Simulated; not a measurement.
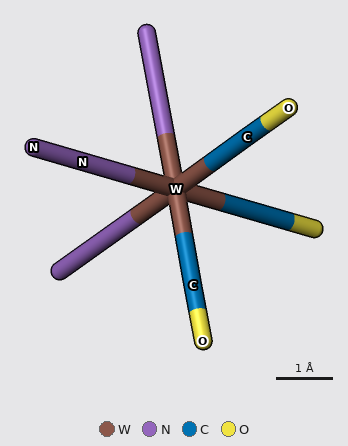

The starting structure (stick view, seen at a tilt). Sticks mark near contacts. Bond lengths as drawn: C–O 1.16 Å, C–W 2.02 Å, N–N 1.13 Å and N–W 2.13 Å.

## Geometry relaxation of C₃N₆O₃W (part 1 of 2)

C₃N₆O₃W (fac-W(N2)3(CO)3), multiplicity 3, computed with UKS PBE-D4/def2-SVP.

The geometry: PBE-D4/def2-SVP start. Figures and captions count atoms from 1; the log counts them from 0 in places.

Input file:
```yaml
crystal:
  periodic: [false, false, false]
  atoms:
    - {symbol: W, position_ang: [-0.016093, -0.016272, -0.016390]}
    - {symbol: N, position_ang: [0.001730, 0.006889, 2.108865]}
    - {symbol: N, position_ang: [0.010766, 0.018438, 3.235885]}
    - {symbol: C, position_ang: [-0.022683, -0.028249, -2.038297]}
    - {symbol: O, position_ang: [-0.034279, -0.043187, -3.201094]}
    - {symbol: N, position_ang: [2.108645, 0.024525, 0.021034]}
    - {symbol: N, position_ang: [3.235394, 0.045738, 0.040315]}
    - {symbol: C, position_ang: [-2.037690, -0.044744, -0.041580]}
    - {symbol: O, position_ang: [-3.200174, -0.068903, -0.064010]}
    - {symbol: N, position_ang: [-0.001908, 2.108901, 0.015725]}
    - {symbol: N, position_ang: [0.005000, 3.235874, 0.032157]}
    - {symbol: C, position_ang: [-0.019437, -2.038122, -0.036537]}
    - {symbol: O, position_ang: [-0.029263, -3.200868, -0.056082]}
basis:
  gaussian: {orbitals: def2-SVP}
magnetization: {spin_polarized: true, initial_magnetization: 2}
hamiltonian: {xc: pbe, dispersion: d4}
scf: {lower_state_search: "off"}
output: {orbitals: {seedname: orbitals}}
relax: {f_tol: 0.03, max_steps: 70}
```

Machine: 2 CPU threads and a GPU, shared host.

Run as:
```bash
dft run in.yaml --threads 2 --pin off --events-out ev --progress --plain --max-ram 32768MiB --backend cuda --devices 0, --max-vram 18GiB
```

The program's output:
```
Functional definition: PBE
  name "PBE"
  cite "Perdew, Burke & Ernzerhof, Phys. Rev. Lett. 77, 3865 (1996) doi:10.1103/PhysRevLett.77.3865"
  parent pbe
  parameter kappa = 0.804
  parameter beta = 0.06672455060314922
  exchange = pbe_x(kappa = kappa, mu = beta*pi^2/3)
  correlation = pbe_c(beta = beta)
these checks for a lower state are left out or cut short: stability, starts, cluster_reference, orbital_swaps, neighbouring_geometries, increment
2242 factors; their error is unknown
mean field evaluation 1: about -19978.5354 eV, gradient 4.6e1 eV
mean field evaluation 2: about -19934.7756 eV, gradient 1.1e2 eV
mean field evaluation 4: about -19984.9887 eV, gradient 2.3e1 eV
mean field evaluation 8: about -19987.2011 eV, gradient 6.4e0 eV
mean field evaluation 16: about -19987.5361 eV, gradient 3.0e-1 eV
mean field evaluation 32: about -19987.4204 eV, gradient 3.0e-3 eV
mean field -19987.42038455 eV, -734.5241511721 hartree, gradient 3.0e-6 eV, S^2 2.003514; 0 other end points of the search recorded, 0 dependent functions left out
the calculation of the forces begins
reference -19987.42044879 eV, -734.5241535328 hartree; 50, 48 occupied and 150, 152 virtual orbitals, 2242 factors
relax step   1: F+E_penalty+E_count = -19987.94894498 eV  Δ(F+E_penalty+E_count) = +0.000e0 eV  max|allowed force component| = 1.279e0 eV/Å  Δτ_max = 0.0000 Å  (80 SCF iters, accepted)
these checks for a lower state are left out or cut short: stability, starts, cluster_reference, orbital_swaps, neighbouring_geometries, increment
2242 factors; their error is unknown
mean field -19987.53266475 eV, -734.5282773933 hartree, gradient 1.7e-6 eV, S^2 2.003629; 0 other end points of the search recorded, 0 dependent functions left out
[... from here on the field's lines of each further geometry are left out, up to the last ...]
relax step   2: F+E_penalty+E_count = -19988.05332821 eV  Δ(F+E_penalty+E_count) = -1.044e-1 eV  max|allowed force component| = 5.241e-1 eV/Å  Δτ_max = 0.0883 Å  (48 SCF iters, accepted)
relax step   3: F+E_penalty+E_count = -19988.08057790 eV  Δ(F+E_penalty+E_count) = -2.725e-2 eV  max|allowed force component| = 6.574e-1 eV/Å  Δτ_max = 0.0581 Å  (48 SCF iters, accepted)
relax step   4: F+E_penalty+E_count = -19988.09648735 eV  Δ(F+E_penalty+E_count) = -1.591e-2 eV  max|allowed force component| = 7.491e-1 eV/Å  Δτ_max = 0.0880 Å  (46 SCF iters, accepted)
relax step   5: F+E_penalty+E_count = -19988.10059824 eV  Δ(F+E_penalty+E_count) = -4.111e-3 eV  max|allowed force component| = 7.734e-1 eV/Å  Δτ_max = 0.1007 Å  (44 SCF iters, accepted)
relax step   6: F+E_penalty+E_count = -19988.10841132 eV  Δ(F+E_penalty+E_count) = -7.813e-3 eV  max|allowed force component| = 5.869e-1 eV/Å  Δτ_max = 0.0389 Å  (37 SCF iters, accepted)
relax step   7: F+E_penalty+E_count = -19988.11705598 eV  Δ(F+E_penalty+E_count) = -8.645e-3 eV  max|allowed force component| = 1.391e-1 eV/Å  Δτ_max = 0.0485 Å  (44 SCF iters, accepted)
relax step   8: F+E_penalty+E_count = -19988.12762028 eV  Δ(F+E_penalty+E_count) = -1.056e-2 eV  max|allowed force component| = 2.038e-1 eV/Å  Δτ_max = 0.0572 Å  (42 SCF iters, accepted)
relax step   9: F+E_penalty+E_count = -19987.96792930 eV  Δ(F+E_penalty+E_count) = +1.597e-1 eV  max|allowed force component| = 4.094e0 eV/Å  Δτ_max = 0.1950 Å  (45 SCF iters, rejected (line search))
relax step  10: F+E_penalty+E_count = -19988.14537892 eV  Δ(F+E_penalty+E_count) = -1.776e-2 eV  max|allowed force component| = 4.965e-1 eV/Å  Δτ_max = 0.0975 Å  (43 SCF iters, accepted)
relax step  11: F+E_penalty+E_count = -19988.14754469 eV  Δ(F+E_penalty+E_count) = -2.166e-3 eV  max|allowed force component| = 1.494e0 eV/Å  Δτ_max = 0.0990 Å  (43 SCF iters, accepted)
relax step  12: F+E_penalty+E_count = -19988.16478422 eV  Δ(F+E_penalty+E_count) = -1.724e-2 eV  max|allowed force component| = 4.628e-1 eV/Å  Δτ_max = 0.1500 Å  (38 SCF iters, accepted)
relax step  13: F+E_penalty+E_count = -19988.18096058 eV  Δ(F+E_penalty+E_count) = -1.618e-2 eV  max|allowed force component| = 5.014e-1 eV/Å  Δτ_max = 0.1117 Å  (38 SCF iters, accepted)
relax step  14: F+E_penalty+E_count = -19988.18862419 eV  Δ(F+E_penalty+E_count) = -7.664e-3 eV  max|allowed force component| = 9.633e-1 eV/Å  Δτ_max = 0.1959 Å  (42 SCF iters, accepted)
relax step  15: F+E_penalty+E_count = -19988.19548436 eV  Δ(F+E_penalty+E_count) = -6.860e-3 eV  max|allowed force component| = 7.695e-1 eV/Å  Δτ_max = 0.1657 Å  (39 SCF iters, accepted)
relax step  16: F+E_penalty+E_count = -19988.19909597 eV  Δ(F+E_penalty+E_count) = -3.612e-3 eV  max|allowed force component| = 3.997e-1 eV/Å  Δτ_max = 0.1410 Å  (38 SCF iters, accepted)
relax step  17: F+E_penalty+E_count = -19988.20215730 eV  Δ(F+E_penalty+E_count) = -3.061e-3 eV  max|allowed force component| = 4.842e-2 eV/Å  Δτ_max = 0.1137 Å  (36 SCF iters, accepted)
relax step  18: F+E_penalty+E_count = -19988.20004093 eV  Δ(F+E_penalty+E_count) = +2.116e-3 eV  max|allowed force component| = 7.149e-1 eV/Å  Δτ_max = 0.1302 Å  (42 SCF iters, rejected (line search))
relax step  19: F+E_penalty+E_count = -19988.20434210 eV  Δ(F+E_penalty+E_count) = -2.185e-3 eV  max|allowed force component| = 6.293e-2 eV/Å  Δτ_max = 0.0650 Å  (34 SCF iters, accepted)
the calculation of the forces begins
reference -19987.71672694 eV, -734.5350415542 hartree; 50, 48 occupied and 150, 152 virtual orbitals, 2242 factors
relax step  20: F+E_penalty+E_count = -19988.20433316 eV  Δ(F+E_penalty+E_count) = +8.941e-6 eV  max|allowed force component| = 7.130e-2 eV/Å  Δτ_max = 0.0130 Å  (37 SCF iters, rejected (line search))
these checks for a lower state are left out or cut short: stability, starts, cluster_reference, orbital_swaps, neighbouring_geometries, increment
2242 factors; their error is unknown
mean field -19987.71709431 eV, -734.5350550546 hartree, gradient 2.4e-6 eV, S^2 2.005351; 0 other end points of the search recorded, 0 dependent functions left out
the calculation of the forces begins
reference -19987.71715680 eV, -734.5350573510 hartree; 50, 48 occupied and 150, 152 virtual orbitals, 2242 factors
relax step  21: F+E_penalty+E_count = -19988.20485225 eV  Δ(F+E_penalty+E_count) = -5.102e-4 eV  max|allowed force component| = 2.547e-2 eV/Å  Δτ_max = 0.0063 Å  (31 SCF iters, accepted)
```

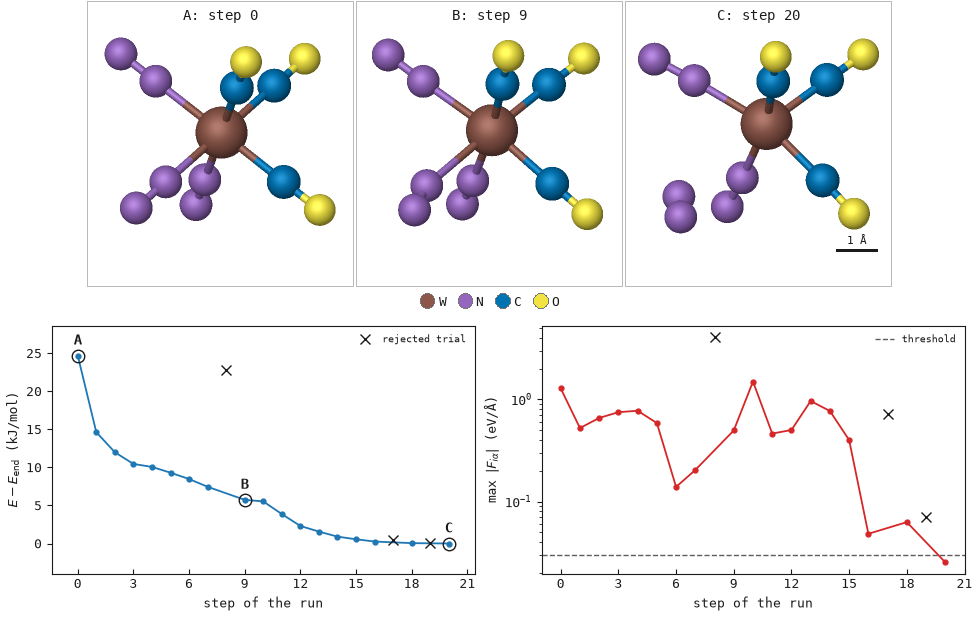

Frames of the relaxation (ball-and-stick view, seen at a tilt) above the curves, on which the letters mark them (the first geometry is step 0 here and step 1 in the log).

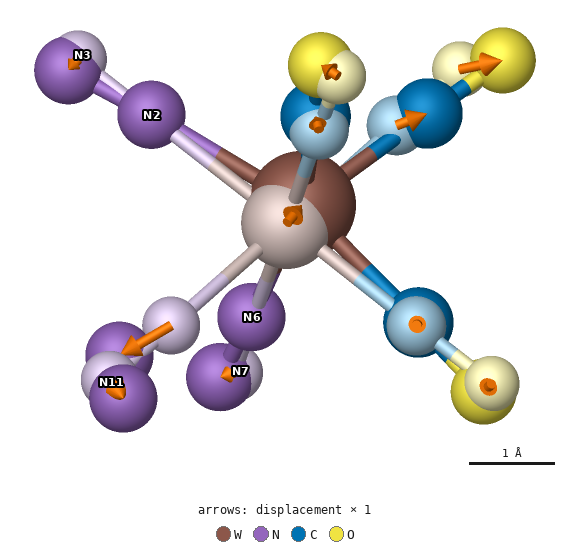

Start (faint) and end (solid) with the displacements as orange arrows, at true length (ball-and-stick view, seen at a tilt). The two geometries are laid on each other by the best rigid fit. After 20 geometry steps the energy has fallen by 24.7 kJ/mol. Largest force component: 1.3 eV/Å at the start, 0.025 eV/Å at the end. The line search rejected the trial steps at points 8, 17, 19 (counted from 0) and went back. The largest move after the best rigid fit is that of N10, 0.72 Å. By element the largest moves are N 0.72 Å, O 0.56 Å, C 0.40 Å, W 0.36 Å. Among the contacts that change: W1–N10 2.125 → 3.127 Å, W1–C12 2.022 → 1.991 Å, W1–N2 2.125 → 2.110 Å, N10–N11 1.127 → 1.116 Å. Bonds break: W1–N10 (2.13 → 3.13 Å). Among the angles that change: N2–W1–C12 91.2° → 107.1°, N6–W1–C12 91.2° → 106.4°, N2–W1–C4 179.6° → 165.0°. (Atoms are counted from 1 in the order of the input.)

```
Total energy: -19988.20491474 eV, -734.5529821249 hartree
Atom 0 at     0.027819    -0.369673     0.038276 Å, force     0.022308    -0.002436     0.003777 eV/Å
Atom 1 at     0.029103    -0.032286     2.120915 Å, force    -0.005245    -0.003867    -0.017686 eV/Å
Atom 2 at     0.064622     0.189554     3.232093 Å, force     0.001871     0.000845     0.014347 eV/Å
Atom 3 at     0.125813    -0.173451    -1.979353 Å, force     0.009775     0.004061     0.002451 eV/Å
Atom 4 at     0.205275    -0.043185    -3.133452 Å, force    -0.000790     0.001141    -0.005731 eV/Å
Atom 5 at     2.103691    -0.003951     0.060550 Å, force    -0.024451     0.013025    -0.017173 eV/Å
Atom 6 at     3.211950     0.230537     0.106091 Å, force     0.025470    -0.000559     0.006446 eV/Å
Atom 7 at    -1.994598    -0.190928     0.125243 Å, force    -0.011886    -0.006424    -0.001610 eV/Å
Atom 8 at    -3.150268    -0.071526     0.199393 Å, force     0.007249    -0.000046     0.000441 eV/Å
Atom 9 at     0.235704     2.744069     0.243102 Å, force     0.003918    -0.011522     0.008194 eV/Å
Atom 10 at    -0.311202     3.517748    -0.346724 Å, force    -0.006488     0.012135    -0.006400 eV/Å
Atom 11 at    -0.195181    -2.328466    -0.238468 Å, force    -0.024571    -0.008320     0.016014 eV/Å
Atom 12 at    -0.352721    -3.468421    -0.427674 Å, force     0.002841     0.001966    -0.003070 eV/Å
Dipole moment:     0.102536     0.096928     0.109874 e Å
Checks for a lower state left out: stability, starts, cluster_reference, orbital_swaps, neighbouring_geometries, increment
```

Trajectory as extended XYZ (Å, eV, eV/Å), 17 of the 21 frames kept, from step=1 to step=21:
```
13
Properties=species:S:1:pos:R:3:forces:R:3 step=1 energy=-19987.94895
W    -0.0161   -0.0163   -0.0164    0.0172  -0.5945   0.0122
N     0.0017    0.0069    2.1089   -0.2219   0.3735  -0.9672
N     0.0108    0.0184    3.2359    0.1522  -0.1444   1.2783
C    -0.0227   -0.0282   -2.0383    0.1043  -0.0562  -0.1673
O    -0.0343   -0.0432   -3.2011   -0.0399   0.0141  -0.2815
N     2.1086    0.0245    0.0210   -0.9692   0.3665  -0.2278
N     3.2354    0.0457    0.0403    1.2787  -0.1347   0.1626
C    -2.0377   -0.0447   -0.0416   -0.1681  -0.0584   0.1022
O    -3.2002   -0.0689   -0.0640   -0.2812   0.0120  -0.0423
N    -0.0019    2.1089    0.0157    0.3499  -0.5147   0.3489
N     0.0050    3.2359    0.0322   -0.1532   0.8836  -0.1472
C    -0.0194   -2.0381   -0.0365   -0.0748   0.0471  -0.0753
O    -0.0293   -3.2009   -0.0561    0.0058  -0.1938   0.0044
13
Properties=species:S:1:pos:R:3:forces:R:3 step=2 energy=-19988.05333
W    -0.0282   -0.0451   -0.0288   -0.0556  -0.3436  -0.0598
N    -0.0118    0.0739    2.1206   -0.2025   0.0716   0.2923
N     0.0508    0.0715    3.2577    0.1010  -0.0624  -0.3129
C    -0.0129   -0.0654   -2.0738   -0.0274  -0.0452   0.0474
O    -0.0234   -0.0786   -3.2391    0.0281   0.0104   0.0818
N     2.1199    0.0915    0.0081    0.2932   0.0765  -0.1991
N     3.2563    0.0983    0.0809   -0.3133  -0.0661   0.0976
C    -2.0730   -0.0824   -0.0325    0.0479  -0.0442  -0.0269
O    -3.2380   -0.1050   -0.0539    0.0816   0.0106   0.0287
N     0.0602    2.1090    0.0785    0.1341   0.5241   0.1397
N     0.0422    3.2436    0.0699   -0.0859  -0.3514  -0.0897
C    -0.0599   -2.0736   -0.0777    0.0228   0.1594   0.0245
O    -0.0821   -3.2377   -0.1097   -0.0239   0.0603  -0.0236
13
Properties=species:S:1:pos:R:3:forces:R:3 step=3 energy=-19988.08058
W    -0.0262   -0.0382   -0.0267   -0.2357  -0.3825  -0.2409
N    -0.0419    0.0854    2.1252    0.0705   0.0356   0.6537
N     0.0816    0.0447    3.2592   -0.0487  -0.0156  -0.6574
C     0.0009   -0.0787   -2.0700    0.0097   0.0777   0.0567
O     0.0052   -0.0982   -3.2351    0.0158  -0.0348   0.1039
N     2.1246    0.1035   -0.0219    0.6530   0.0405   0.0765
N     3.2577    0.0713    0.1114   -0.6569  -0.0207  -0.0546
C    -2.0693   -0.0959   -0.0187    0.0559   0.0779   0.0107
O    -3.2341   -0.1249   -0.0255    0.1040  -0.0340   0.0166
N     0.0766    2.1392    0.0953    0.0278   0.6386   0.0335
N     0.0063    3.2717    0.0338   -0.0171  -0.5495  -0.0219
C    -0.0718   -2.0583   -0.0894    0.0516   0.1326   0.0531
O    -0.1099   -3.2215   -0.1375   -0.0299   0.0345  -0.0299
13
Properties=species:S:1:pos:R:3:forces:R:3 step=5 energy=-19988.10060
W    -0.0371   -0.0412   -0.0377   -0.0393  -0.0351  -0.0377
N    -0.0244    0.0687    2.1271    0.2455   0.0264   0.4405
N     0.1973   -0.0037    3.2422   -0.1670   0.0111  -0.4879
C     0.0418   -0.0681   -2.0641   -0.0113   0.0155  -0.0259
O     0.0985   -0.1052   -3.2268    0.0141  -0.0048   0.0228
N     2.1264    0.0868   -0.0042    0.4331   0.0260   0.2459
N     3.2402    0.0211    0.2261   -0.4805   0.0093  -0.1685
C    -2.0638   -0.0857    0.0222   -0.0259   0.0149  -0.0121
O    -3.2267   -0.1328    0.0676    0.0228  -0.0045   0.0144
N     0.0538    2.1975    0.0727   -0.0788   0.7171  -0.0726
N    -0.1240    3.3088   -0.0973    0.0935  -0.7734   0.0875
C    -0.1024   -2.0432   -0.1202    0.0025  -0.0427   0.0021
O    -0.1795   -3.2030   -0.2077   -0.0087   0.0401  -0.0085
```

Run time: the PBE-D4/def2-SVP relaxation behind this (13 atoms in its input) needed 54 s of wall time on one NVIDIA H100 GPU, with 2 threads of AMD EPYC 7R13. The machine and GPU were shared with other jobs. The program was a development build.
